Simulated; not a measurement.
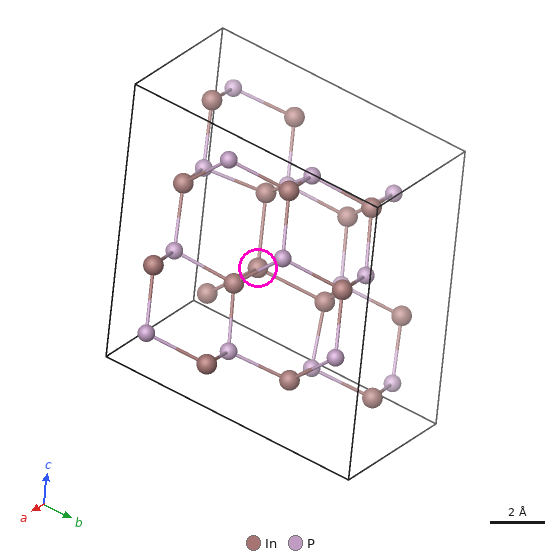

Structure drawing (ball-and-stick), viewed slightly off an axis. The edges of the supercell are marked. The host is InP, in a cell of 32 sites, and the cell carries a charge of -1. A ring marks the defect's site.

How does this supercell depart from the perfect host?

Indium on a phosphorus site (an antisite). It is bonded to four In in a tetrahedral arrangement at about 2.8 Å.

Results below were computed with an electronic-structure code, DFT PBE, scalar-relativistic, plane waves, PAW; the settings were 420 eV cutoff, 1×1×1 k-points, Gaussian smearing of 0.02 eV, collinear spins.

Does the defective cell carry a moment?

Yes, 3.0 μB in the cell.

The atoms were relaxed in the host's cell with DFT PBE, scalar-relativistic, plane waves, PAW.

Timing: the PBE relaxation behind this (32 atoms in its input) took 42 s (wall time) on 4 threads of Arm Neoverse N1, with a peak memory of 1.2 GiB. The machine was shared, so the time is rough. The program was a development build.
